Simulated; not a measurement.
# Heat capacity of Mo from its phonons

Mo in the cubic space group Im3̄m, a = 3.162 Å. The phonons behind the curve were computed with PBE from force constants that density-functional perturbation theory gave on 4 × 4 × 4 wavevectors (a plane-wave cutoff of 980 eV and 16 × 16 × 16 k-points).

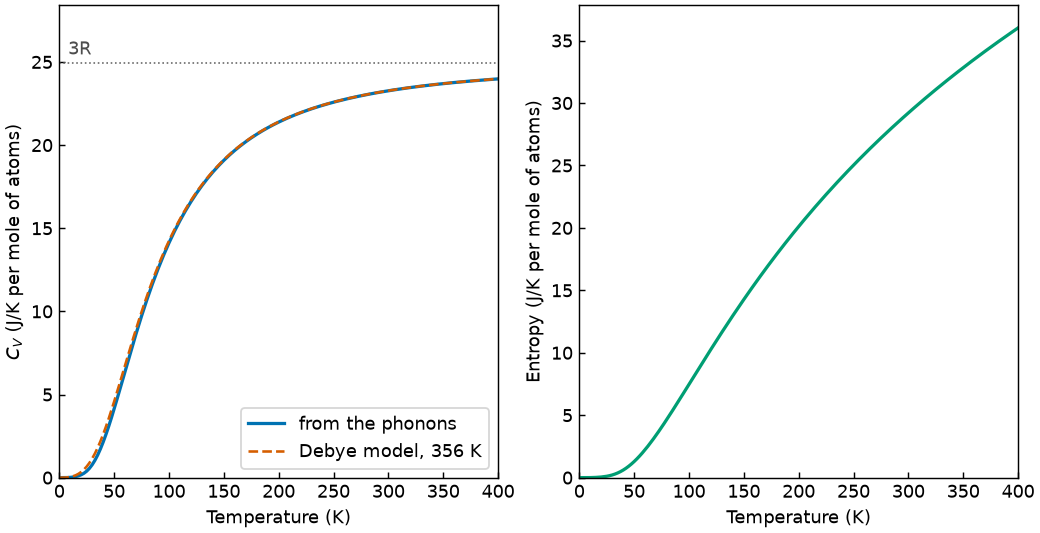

At 300 K the heat capacity is 23.3 J/K per mole of atoms, 93 % of the classical 3R = 24.9. Half of 3R is reached at 90 K and 90 % at 243 K. The highest phonon frequency is 258 cm⁻¹, which corresponds to 372 K: far below that temperature the stiffest modes are hardly excited. The dashed line is a Debye model with 356 K, taken from the second moment of the spectrum. It departs most near 42 K, where it is 0.5 J/K higher than the sum over the computed modes. The vibrational entropy at 300 K is 29.2 J/K per mole of atoms. All of this is harmonic, at constant volume.

Cost of the run (DFPT phonons and electron-phonon coupling, PBE, Mo, 1 atom, k-mesh 16×16×16, cutoff 979.6 eV, q-mesh 4×4×4): 2 min of wall time on 16 threads of Arm Neoverse V1, shared host.
